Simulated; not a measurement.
## YTl (Pm-3m): heat capacity C_V against temperature, fitted and tested on a withheld row

System: YTl (Pm-3m), 1 Y and 1 Tl in the cell. Cell as run: a = 3.735, b = 3.735, c = 3.735 Å, angles 90.0, 90.0, 90.0°, 2 atoms. From the study “YTl (Pm-3m): from the cell to its phonons”.

Method: DFT PBEsol, scalar-relativistic, plane waves, PAW; PAW set soft_1. Settings shared by all rows: cutoff 420 eV, 12×12×12 k-mesh, 4×4×4 q-mesh, Methfessel-Paxton occupations, smearing width 0.2 eV, PAW set soft 1. Spin-orbit coupling is left out, which can matter for the heavy elements here. These are harmonic frequencies at zero temperature: anharmonic shifts, linewidths and thermal expansion are left out.

Harmonic thermodynamic functions per atom, from the density of states. Interpolated from a 4×4×4 q mesh.

Computed values, one withheld:

```
temperature (K)  heat capacity C_V (J/mol-atom/K)
              0                              0.00
             50                             14.88
            100                             21.30
            200                             23.92
            300                                 ?
            400                             24.68
            500                             24.77
            600                             24.82
            700                             24.86
            800                             24.88
            900                             24.89
           1000                             24.90
```

Q: What heat capacity C_V should the row at temperature = 300 K hold? Fit a suitable law to the other rows.

**Law.** At high temperature the harmonic heat capacity approaches 3R as C_V = 3R (1 − Θ²/20T² + b/T⁴), a parabola in 1/T², with Θ the second-moment Debye temperature. Only rows above 0.85 × 3R are used. In symbols, C_V = c0 + c1 w + c2 w², w = 10⁴/T², with heat capacity C_V in J/mol-atom/K.

**Fit.** Least squares on 9 rows gives c0 = 24.9424, c1 = -4.2417 and c2 = 0.5994.

```
temperature (K)         w  computed     fit  computed − fit
            100         1     21.30  21.300           0.000
            200      0.25     23.92  23.919           0.001
            400    0.0625     24.68  24.680           0.000
            500      0.04     24.77  24.774          -0.004
            600  0.027778     24.82  24.825          -0.005
            700  0.020408     24.86  24.856           0.004
            800  0.015625     24.88  24.876           0.004
            900  0.012346     24.89  24.890           0.000
           1000      0.01     24.90  24.900           0.000
```

The intercept, 24.94, stands against 3R = 24.94 J/(mol K). From the linear term, Θ = √(−20 × 10⁴ c1 / c0) = 184 K.

**Prediction.** At temperature = 300 K, w = 0.11111, so the law predicts 24.479 J/mol-atom/K. The computed value is 24.48 J/mol-atom/K, within one unit of its last digit of the prediction. The row lies between fitted rows, so this is an interpolation. The miss is of the size of the rounding of the printed values.

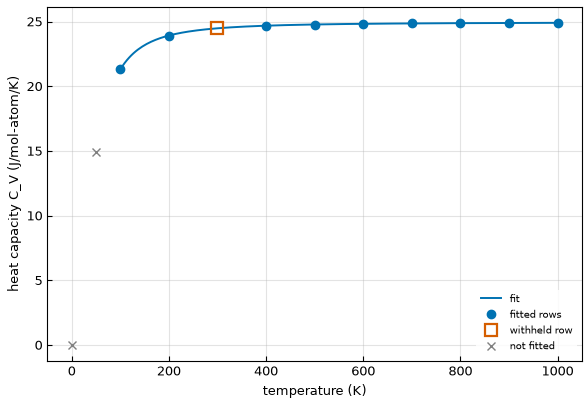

The rows, the fitted law and the withheld row.

Measured cost: 5.1 min on 4 threads of Arm Neoverse V2, shared host (DFPT phonons, PBEsol, YTl, 2 atoms, k-mesh 12×12×12, cutoff 420 eV, q-mesh 4×4×4).

[Logs are printed without paths, hosts, clocks, repeated set-up lines and the standing remarks that a program may print on its own settings, such as how far it seeks lower states.]

[Hosts, paths, dates, database ids (printed as entryN), source tags and the programs' standing remarks are cut or masked in the printed files.]
